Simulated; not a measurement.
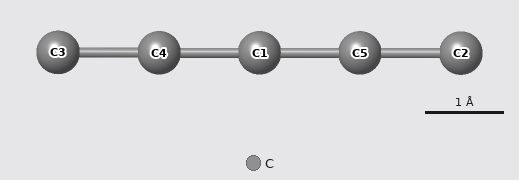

**Figure 1.** The structure as given in the input (ball-and-stick view, seen on its broad side; atoms are numbered from 1 in the order of the input). Bond lengths as drawn: C–C 1.30 to 1.31 Å.

**Single-point calculation of C₅**

System: C₅.
Method: RKS PBE0-d4/def2-TZVPP.

The geometry comes from this level: PBE-D4/def2-SVP.

## Input
```yaml
crystal:
  periodic: [false, false, false]
  atoms:
    - {symbol: C, position_ang: [-0.000634, -0.000202, 0.000612]}
    - {symbol: C, position_ang: [-0.534626, -2.204278, -1.280377]}
    - {symbol: C, position_ang: [0.536311, 2.204116, 1.279942]}
    - {symbol: C, position_ang: [0.265442, 1.099560, 0.636994]}
    - {symbol: C, position_ang: [-0.266492, -1.099206, -0.637170]}
basis:
  gaussian: {orbitals: def2-TZVPP}
hamiltonian: {xc: {name: PBE0}, dispersion: d4}
scf: {lower_state_search: off}
```

Run on 4 threads of Arm Neoverse V2, 23 GiB of memory available, shared host.

Command:
```bash
dft run in.yaml --threads 4 --pin off --events-out ev --progress --plain --max-ram 3916MiB
```

## What the program printed
```
Functional definition: PBE0
  name "PBE0"
  cite "Adamo & Barone, J. Chem. Phys. 110, 6158 (1999) doi:10.1063/1.478522"
  cite "Perdew, Burke & Ernzerhof, Phys. Rev. Lett. 77, 3865 (1996) doi:10.1103/PhysRevLett.77.3865"
  parent pbe
  parameter a = 0.25
  parameter kappa = 0.804
  parameter beta = 0.06672455060314922
  exchange = (1 - a)*pbe_x(kappa = kappa, mu = beta*pi^2/3) + a*exact_x
  correlation = pbe_c(beta = beta)
these checks for a lower state are left out or cut short: stability, starts, cluster_reference, orbital_swaps, neighbouring_geometries, increment
900 factors; their error is unknown
mean field evaluation 1: about -5167.2567 eV, gradient 3.9e1 eV
mean field evaluation 2: about -5166.7789 eV, gradient 3.9e1 eV
mean field evaluation 4: about -5170.5742 eV, gradient 6.1e0 eV
mean field evaluation 8: about -5170.6757 eV, gradient 3.6e-2 eV
mean field evaluation 16: about -5170.6757 eV, gradient 1.1e-5 eV
mean field -5170.67566455 eV, -190.0188258624 hartree, gradient 3.0e-7 eV, S^2 0.000000; 0 other end points of the search recorded, 0 dependent functions left out
reference -5170.67568991 eV, -190.0188267942 hartree; 15, 15 occupied and 140, 140 virtual orbitals, 900 factors
Total energy: -5170.76181892 eV, -190.0219919771 hartree
Checks for a lower state left out: stability, starts, cluster_reference, orbital_swaps, neighbouring_geometries, increment
```

## Key numbers

- outcome: converged
- total energy: −5170.7618 eV
- mean-field energy: −5170.6757 eV
- dispersion energy: −0.0861 eV
- wall time: 0.7 s (CPU time 2.2 s)
- peak memory: 0.25 GiB
